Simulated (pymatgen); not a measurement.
# What a change of the lattice constants does to the lines of RbCu₂Br₃

RbCu₂Br₃ (space group Cmcm, No. 63); a = 10.148 Å, b = 12.840 Å and c = 5.202 Å (computed by DFT). Kinematic patterns for Co Kα radiation (1.7903 Å), computed for this cell and for copies with all axes scaled by −2.0 % and +2.0 %.

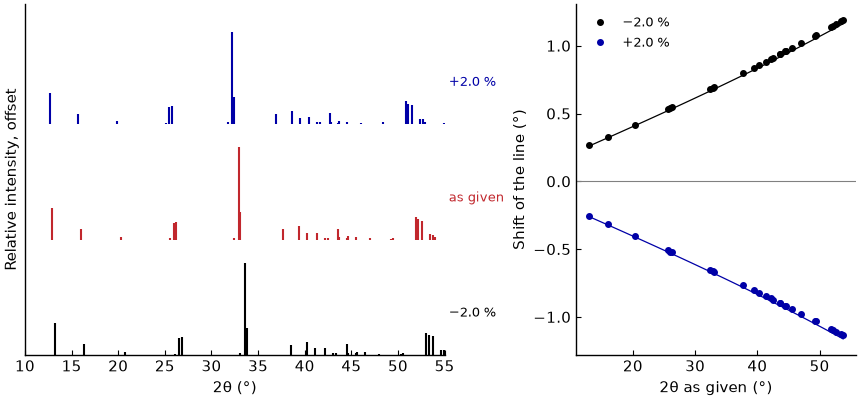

When every axis shrinks by 2.0 %, (110) at 12.91° moves by 0.27° and (061) at 53.78° by 1.19°. Differentiating Bragg's law gives Δ(2θ) = −2 tan θ · Δd/d (the curves on the right), so the same strain shifts lines at high angles most. That's why lattice constants are best taken from them. The structure is taken as given: this run doesn't tell whether it is the form that the compound takes at room conditions.

What the underlying runs cost (pymatgen, X-ray powder pattern, RbCu2Br3): 3 runs, 1.6 s each, on 1 thread of Arm Neoverse V1, shared host.
